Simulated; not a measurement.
# H₃O+ (singlet): wave-function methods side by side at distance O1–H4 = 1.347 Å, 6-31G

How much of the correlation energy of H₃O+ (singlet) does each wave-function method recover here?

The runs use an electronic-structure code, Gaussian basis; 6-31G, core rule «outside noble gas», up to 1 orbitals frozen.

The runs, in order: UHF; CCSD(T) on RHF; BCCD(T) on RHF; CISD; CCSDT(Q) on RHF; CISDTQ; CCSDTQ on RHF; CASSCF and MRCISD+Q, 2 electrons in 2 orbitals; CASSCF and NEVPT2, 2 electrons in 2 orbitals; CASSCF and MRCISD+Q, 8 electrons in 7 orbitals; CASSCF and NEVPT2, 8 electrons in 7 orbitals; Full CI.

22 further runs of the same task are left out: 2 for a known fault of the program, 11 that didn't finish, 9 set aside as unsound or not needed.

## (1) The geometry

The geometry derives from a PBE0/def2-TZVP stationary point (not a proven minimum). One bond is set to the value named and the two fragments are kept rigid.

4 atoms, charge 1, spin multiplicity 1.

Atoms are counted from 1 here; the program's logs count them from 0.

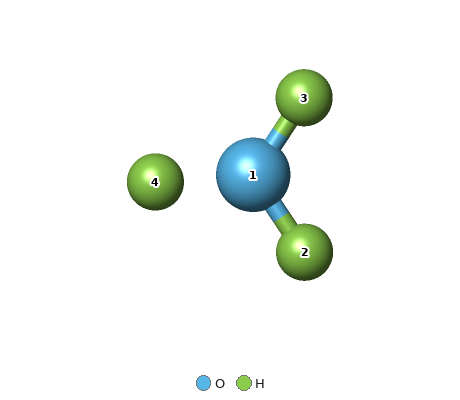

The structure; oxygen blue, hydrogen green; atoms are numbered from 1 in the order of the file.

In the tables R marks a restricted determinant and U an unrestricted one; 'valence' is the active space of 8 electrons in 7 orbitals; 'pair' is the active space of 2 electrons in 2 orbitals; energies count from the table's Hartree-Fock row.

## (2) UHF

in.yaml

```yaml
crystal:
  periodic: [false, false, false]
  atoms:
    - {symbol: O, position_ang: [0.009349, 0.016313, -0.047198]}
    - {symbol: H, position_ang: [0.950223, 0.030586, 0.220030]}
    - {symbol: H, position_ang: [-0.474353, 0.825838, 0.212725]}
    - {symbol: H, position_ang: [-0.624266, -1.115372, 0.316436]}
basis:
  gaussian: {orbitals: 6-31G}
total_charge: 1
magnetization: {spin_polarized: true, initial_magnetization: 0}
hamiltonian: {xc: hf}
output: {orbitals: {seedname: orbitals}}
```

Started as:

```sh
dft run in.yaml --threads 1 --pin off --events-out ev --progress --plain --max-ram 2393MiB
```

What it wrote:

```text
Functional definition: HF
  name "HF"
  cite "Fock, Z. Phys. 61, 126 (1930) doi:10.1007/BF01340294"
  parent pbe
  exchange = exact_x
  correlation = 0
171 factors; integrals over basis functions are off by at most 2.7e-4 eV
mean field evaluation 1: about -2067.5302 eV, gradient 4.1e1 eV
mean field evaluation 2: about -2067.5307 eV, gradient 4.1e1 eV
mean field evaluation 4: about -2073.6755 eV, gradient 1.1e0 eV
mean field evaluation 8: about -2073.6883 eV, gradient 3.1e-3 eV
mean field -2073.68832931 eV, -76.2066405057 hartree, gradient 4.7e-5 eV, S^2 0.000000; 0 other end points of the search recorded, 0 dependent functions left out
reference -2073.68832931 eV, -76.2066405057 hartree; 5, 5 occupied and 10, 10 virtual orbitals, 171 factors
Total energy: -2073.68832931 eV, -76.2066405057 hartree
```

Wall time 0.06 s (1 thread of Arm Neoverse V1, shared host).

From the report: ⟨S²⟩ of the determinant 0.000 (pure singlet: 0.00).

The unrestricted search falls back on the restricted solution.

## (3) CCSD(T) on RHF

Edit in.yaml of step 2 so:

```diff
@@ -10,4 +10,3 @@
 total_charge: 1
-magnetization: {spin_polarized: true, initial_magnetization: 0}
-hamiltonian: {xc: hf}
-output: {orbitals: {seedname: orbitals}}
+magnetization: {spin_polarized: false}
+correlation: {method: ccsd_t, electrons: outside_noble_gas}
```

Same command.

What it wrote, cut to the lines that bear on the results:

```text
Functional definition: HF
  name "HF"
  cite "Fock, Z. Phys. 61, 126 (1930) doi:10.1007/BF01340294"
  parent pbe
[...]
171 factors; integrals over basis functions are off by at most 2.7e-4 eV
[...]
mean field -2073.68832931 eV, -76.2066405057 hartree, gradient 1.4e-6 eV, S^2 0.000000; 0 other end points of the search recorded, 0 dependent functions left out
1 core orbitals not correlated: weight in the atoms' cores, before any rotation towards them, 1.000 or more for the frozen orbitals, at most 0.000 for the correlated occupied ones
reference -2073.68832931 eV, -76.2066405057 hartree; 4, 4 occupied and 10, 10 virtual orbitals, 171 factors
second order -3.82267914 eV of doubles, -0.00000000 eV of singles
cycle   1  -3.85450344 eV  change   -3.2e-2 eV  update   4.8e-2
[...]
cycle   9  -4.03636056 eV  change   -3.2e-7 eV  update   3.4e-6
perturbative correction -0.04231151 eV, -0.0015549193 hartree
Total energy: -2077.76700138 eV, -76.3565289396 hartree
```

Wall time 0.12 s (1 thread of Arm Neoverse V1, shared host).

From the report: correlation -4.0787 eV; T1 0.013; largest double amplitude 0.07.

## (4) BCCD(T) on RHF

Edit in.yaml of step 3 so:

```diff
@@ -11,2 +11,2 @@
 magnetization: {spin_polarized: false}
-correlation: {method: ccsd_t, electrons: outside_noble_gas}
+correlation: {method: bccd_t, electrons: outside_noble_gas}
```

Same command.

What it wrote, cut to the lines that bear on the results:

```text
Functional definition: HF
  name "HF"
  cite "Fock, Z. Phys. 61, 126 (1930) doi:10.1007/BF01340294"
  parent pbe
[...]
171 factors; integrals over basis functions are off by at most 2.7e-4 eV
[...]
mean field -2073.68832931 eV, -76.2066405057 hartree, gradient 1.4e-6 eV, S^2 0.000000; 0 other end points of the search recorded, 0 dependent functions left out
1 core orbitals not correlated: weight in the atoms' cores, before any rotation towards them, 1.000 or more for the frozen orbitals, at most 0.000 for the correlated occupied ones
reference -2073.68832931 eV, -76.2066405057 hartree; 4, 4 occupied and 10, 10 virtual orbitals, 171 factors
second order -3.82267914 eV of doubles, -0.00000000 eV of singles
cycle   1  -3.86094357 eV  change   -3.8e-2 eV  update   4.8e-2
[...]
cycle   9  -4.02949075 eV  change   -9.5e-6 eV  update   4.3e-6
perturbative correction -0.04881233 eV, -0.0017938202 hartree
Total energy: -2077.76663239 eV, -76.3565153795 hartree
```

It took 0.15 s on 1 thread of Arm Neoverse V1, shared host.

From the report: correlation -4.0783 eV; largest double amplitude 0.07.

## (5) CISD

Edit in.yaml of step 4 so:

```diff
@@ -10,3 +10,2 @@
 total_charge: 1
-magnetization: {spin_polarized: false}
-correlation: {method: bccd_t, electrons: outside_noble_gas}
+correlation: {active_space: {ras: {orbitals: [4, 0, 10], electrons: 8, max_holes: 2, max_particles: 2}, fixed_orbitals: true}}
```

The command is unchanged.

What it wrote:

```text
Functional definition: HF
  name "HF"
  cite "Fock, Z. Phys. 61, 126 (1930) doi:10.1007/BF01340294"
  parent pbe
  exchange = exact_x
  correlation = 0
171 factors; integrals over basis functions are off by at most 2.7e-4 eV
mean field evaluation 1: about -2067.5302 eV, gradient 5.9e1 eV
mean field evaluation 2: about -2067.5307 eV, gradient 5.9e1 eV
mean field evaluation 4: about -2073.6755 eV, gradient 1.5e0 eV
mean field evaluation 8: about -2073.6883 eV, gradient 7.6e-2 eV
mean field -2073.68832931 eV, -76.2066405057 hartree, gradient 1.4e-6 eV, S^2 0.000000; 0 other end points of the search recorded, 0 dependent functions left out
reference -2073.68832931 eV, -76.2066405057 hartree; 5, 5 occupied and 10, 10 virtual orbitals, 171 factors
state -2077.54254417 eV, -76.3482802893 hartree
Total energy: -2077.54254417 eV, -76.3482802893 hartree
```

Wall time 0.18 s (1 thread of Arm Neoverse V1, shared host).

From the report: 1,151 determinants.

## (6) CCSDT(Q) on RHF

Edit in.yaml of step 5 so:

```diff
@@ -10,2 +10,3 @@
 total_charge: 1
-correlation: {active_space: {ras: {orbitals: [4, 0, 10], electrons: 8, max_holes: 2, max_particles: 2}, fixed_orbitals: true}}
+magnetization: {spin_polarized: false}
+correlation: {method: ccsdt_q, electrons: outside_noble_gas}
```

Same command.

What it wrote, cut to the lines that bear on the results:

```text
Functional definition: HF
  name "HF"
  cite "Fock, Z. Phys. 61, 126 (1930) doi:10.1007/BF01340294"
  parent pbe
[...]
280 factors; integrals over basis functions are off by at most 2.2e-8 eV
[...]
mean field -2073.68833572 eV, -76.2066407413 hartree, gradient 1.4e-6 eV, S^2 0.000000; 0 other end points of the search recorded, 0 dependent functions left out
1 core orbitals not correlated: weight in the atoms' cores, before any rotation towards them, 1.000 or more for the frozen orbitals, at most 0.000 for the correlated occupied ones
reference -2073.68833572 eV, -76.2066407413 hartree; 4, 4 occupied and 10, 10 virtual orbitals, 280 factors
second order -3.82277834 eV of doubles, -0.00000000 eV of singles
cycle   1  -3.85456684 eV  change   -3.2e-2 eV  update   5.1e-2
[...]
cycle  12  -4.08240541 eV  change    7.9e-8 eV  update   3.4e-7
perturbative correction -0.01509673 eV, -0.0005547946 hartree
Total energy: -2077.78583787 eV, -76.3572211677 hartree
```

Wall time 0.36 s (1 thread of Arm Neoverse V1, shared host).

From the report: correlation -4.0975 eV; T1 0.013; largest double amplitude 0.07.

## (7) CISDTQ

Edit in.yaml of step 6 so:

```diff
@@ -10,3 +10,2 @@
 total_charge: 1
-magnetization: {spin_polarized: false}
-correlation: {method: ccsdt_q, electrons: outside_noble_gas}
+correlation: {active_space: {ras: {orbitals: [4, 0, 10], electrons: 8, max_holes: 4, max_particles: 4}, fixed_orbitals: true}}
```

The command is unchanged.

What it wrote:

```text
Functional definition: HF
  name "HF"
  cite "Fock, Z. Phys. 61, 126 (1930) doi:10.1007/BF01340294"
  parent pbe
  exchange = exact_x
  correlation = 0
171 factors; integrals over basis functions are off by at most 2.7e-4 eV
mean field evaluation 1: about -2067.5302 eV, gradient 5.9e1 eV
mean field evaluation 2: about -2067.5307 eV, gradient 5.9e1 eV
mean field evaluation 4: about -2073.6755 eV, gradient 1.5e0 eV
mean field evaluation 8: about -2073.6883 eV, gradient 7.6e-2 eV
mean field -2073.68832931 eV, -76.2066405057 hartree, gradient 1.4e-6 eV, S^2 0.000000; 0 other end points of the search recorded, 0 dependent functions left out
reference -2073.68832931 eV, -76.2066405057 hartree; 5, 5 occupied and 10, 10 virtual orbitals, 171 factors
state -2077.77774452 eV, -76.3569237429 hartree
Total energy: -2077.77774452 eV, -76.3569237429 hartree
```

Wall time 0.45 s (1 thread of Arm Neoverse V1, shared host).

From the report: 68,449 determinants.

## (8) CCSDTQ on RHF

Edit in.yaml of step 7 so:

```diff
@@ -10,2 +10,3 @@
 total_charge: 1
-correlation: {active_space: {ras: {orbitals: [4, 0, 10], electrons: 8, max_holes: 4, max_particles: 4}, fixed_orbitals: true}}
+magnetization: {spin_polarized: false}
+correlation: {method: ccsdtq, electrons: outside_noble_gas}
```

Launched as before.

What it wrote, cut to the lines that bear on the results:

```text
Functional definition: HF
  name "HF"
  cite "Fock, Z. Phys. 61, 126 (1930) doi:10.1007/BF01340294"
  parent pbe
[...]
280 factors; integrals over basis functions are off by at most 2.2e-8 eV
[...]
mean field -2073.68833572 eV, -76.2066407413 hartree, gradient 1.4e-6 eV, S^2 0.000000; 0 other end points of the search recorded, 0 dependent functions left out
1 core orbitals not correlated: weight in the atoms' cores, before any rotation towards them, 1.000 or more for the frozen orbitals, at most 0.000 for the correlated occupied ones
reference -2073.68833572 eV, -76.2066407413 hartree; 4, 4 occupied and 10, 10 virtual orbitals, 280 factors
second order -3.82277834 eV of doubles, -0.00000000 eV of singles
cycle   1  -3.85456664 eV  change   -3.2e-2 eV  update   5.1e-2
[...]
cycle  13  -4.09624592 eV  change    2.4e-7 eV  update   2.6e-7
Total energy: -2077.78458164 eV, -76.3571750022 hartree
```

Wall time 1.6 s (1 thread of Arm Neoverse V1, shared host).

From the report: correlation -4.0962 eV; T1 0.013; largest double amplitude 0.07.

## (9) CASSCF and MRCISD+Q, 2 electrons in 2 orbitals

Edit in.yaml of step 8 so:

```diff
@@ -10,3 +10,2 @@
 total_charge: 1
-magnetization: {spin_polarized: false}
-correlation: {method: ccsdtq, electrons: outside_noble_gas}
+correlation: {method: fic_mrcisd_q, electrons: outside_noble_gas, active_space: {window: {electrons: 2, orbitals: 2}}}
```

Launched as before.

What it wrote, cut to the lines that bear on the results:

```text
Functional definition: HF
  name "HF"
  cite "Fock, Z. Phys. 61, 126 (1930) doi:10.1007/BF01340294"
  parent pbe
[...]
171 factors; integrals over basis functions are off by at most 2.7e-4 eV
[...]
mean field -2073.68832931 eV, -76.2066405057 hartree, gradient 1.4e-6 eV, S^2 0.000000; 0 other end points of the search recorded, 0 dependent functions left out
reference -2073.68832931 eV, -76.2066405057 hartree; 5, 5 occupied and 10, 10 virtual orbitals, 171 factors
state -2074.47849668 eV, -76.2356786211 hartree
contracted CI cycle   1: correlation 0.00000000 eV, 0.0000000000 hartree, residual 1.73e1 eV
contracted CI cycle   2: correlation -2.99379812 eV, -0.1100200517 hartree, residual 3.26e0 eV
contracted CI cycle   3: correlation -3.13908999 eV, -0.1153594293 hartree, residual 8.22e-1 eV
contracted CI cycle   4: correlation -3.14805572 eV, -0.1156889137 hartree, residual 1.73e-1 eV
contracted CI cycle   5: correlation -3.14849510 eV, -0.1157050607 hartree, residual 4.54e-2 eV
contracted CI cycle   6: correlation -3.14853328 eV, -0.1157064639 hartree, residual 1.78e-2 eV
contracted CI cycle   7: correlation -3.14854035 eV, -0.1157067236 hartree, residual 8.69e-3 eV
contracted CI cycle   8: correlation -3.14854193 eV, -0.1157067819 hartree, residual 3.80e-3 eV
contracted CI cycle   9: correlation -3.14854219 eV, -0.1157067913 hartree, residual 1.31e-3 eV
state -2074.47849668 eV, -76.2356786211 hartree; corrected -2077.74461642 eV, -76.3557063077 hartree
Total energy: -2077.74461642 eV, -76.3557063077 hartree
```

It took 0.21 s on 1 thread of Arm Neoverse V1, shared host.

From the report: 4 determinants; active occupations 1.96, 0.04.

(Continued in part 2 of 2.)
